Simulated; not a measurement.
# TaSi16W6: the cost of one run

Computed with an electronic-structure code (DFT PBE, scalar-relativistic, plane waves, PAW, unless a step's input says otherwise).

1 further run of the same task is left out (set aside as unsound or not needed).

### 1 The starting structure

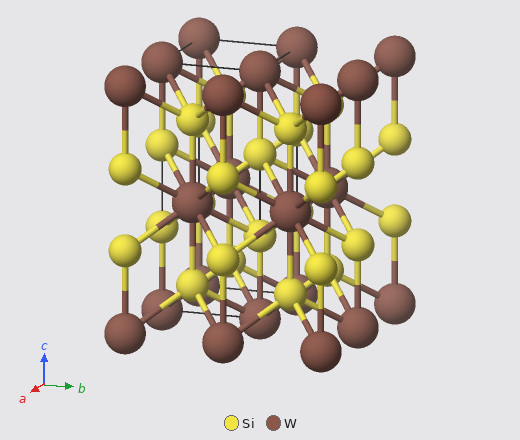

The starting structure, seen slightly off an axis (silicon yellow, tungsten brown). 2×2×1 cells are drawn. Atoms on the faces are drawn again on the opposite ones. The cell drawn here is the conventional one.

Coordinates:

```cif
data_structure
_symmetry_space_group_name_H-M 'P 1'
_symmetry_Int_Tables_number 1
_cell_length_a 4.5481
_cell_length_b 4.5481
_cell_length_c 4.5481
_cell_angle_alpha 138.415
_cell_angle_beta 138.415
_cell_angle_gamma 60.268
_cell_volume 41.01
loop_
_atom_site_label
_atom_site_type_symbol
_atom_site_fract_x
_atom_site_fract_y
_atom_site_fract_z
_atom_site_occupancy
Si1 Si 0.33457 0.33457 0.00000 1
Si2 Si 0.66543 0.66543 0.00000 1
W1 W 0.00000 0.00000 0.00000 1
```

It is the result of an earlier relaxation at this level (volume 13.67 Å³/atom; gap on the mesh: none (metal)).

### 2 Relaxing the first end

The supercell's rows are -2 0 -2; 0 -2 -2; -1 -1 0 in vectors of the relaxed cell. Atom 17 is the Ta that will move.

input.yaml

```yaml
crystal:
  lattice:
    - [0.0, -6.4579906303, 0.0]
    - [-6.4579906303, 0.0, 0.0]
    - [0.0, 0.0, -7.866827823]
  atoms:
    - { symbol: Si, position: [0.5, 0.5, 0.6654255944] }
    - { symbol: Si, position: [0.5, 0.0, 0.6654255944] }
    - { symbol: Si, position: [0.0, 0.5, 0.6654255944] }
    - { symbol: Si, position: [0.25, 0.25, 0.1654255944] }
    - { symbol: Si, position: [0.0, 0.0, 0.6654255944] }
    - { symbol: Si, position: [0.25, 0.75, 0.1654255944] }
    - { symbol: Si, position: [0.75, 0.25, 0.1654255944] }
    - { symbol: Si, position: [0.75, 0.75, 0.1654255944] }
    - { symbol: Si, position: [0.75, 0.75, 0.8345744056] }
    - { symbol: Si, position: [0.75, 0.25, 0.8345744056] }
    - { symbol: Si, position: [0.25, 0.75, 0.8345744056] }
    - { symbol: Si, position: [0.5, 0.5, 0.3345744056] }
    - { symbol: Si, position: [0.25, 0.25, 0.8345744056] }
    - { symbol: Si, position: [0.5, 0.0, 0.3345744056] }
    - { symbol: Si, position: [0.0, 0.5, 0.3345744056] }
    - { symbol: Si, position: [1.0, 1.0, 0.3345744056] }
    - { symbol: Ta, position: [0.75, 0.75, 0.5] }
    - { symbol: W, position: [0.25, 0.75, 0.5] }
    - { symbol: W, position: [0.5, 0.5, 0.0] }
    - { symbol: W, position: [0.25, 0.25, 0.5] }
    - { symbol: W, position: [0.5, 0.0, 0.0] }
    - { symbol: W, position: [0.0, 0.5, 0.0] }
    - { symbol: W, position: [0.0, 1.0, 1.0] }
basis:
  ecutwfc: 420
  xc_grid: 2
kpoints:
  mp_grid: { grid: [4, 4, 3], shift: [0.5, 0.5, 0.0] }
hamiltonian:
  xc: pbe
scf:
  occupations: { method: gaussian, width: 0.1 }
output:
  forces: true
  stress: false
  eigenvalues: true
relax:
  adjacent_minimum: "off"
  f_tol: 0.02
  max_steps: 60
```

On the command line:

```console
> dft run input.yaml --threads 4 --pin off --max-ram 10240MiB --backend cpu --events-out ev --progress --plain --runs-dir out
```

Q: Estimate wall time and peak memory on 4 threads of Intel Xeon at 2.70GHz, shared host.

About 22 s, with a peak of 1.2 GiB.
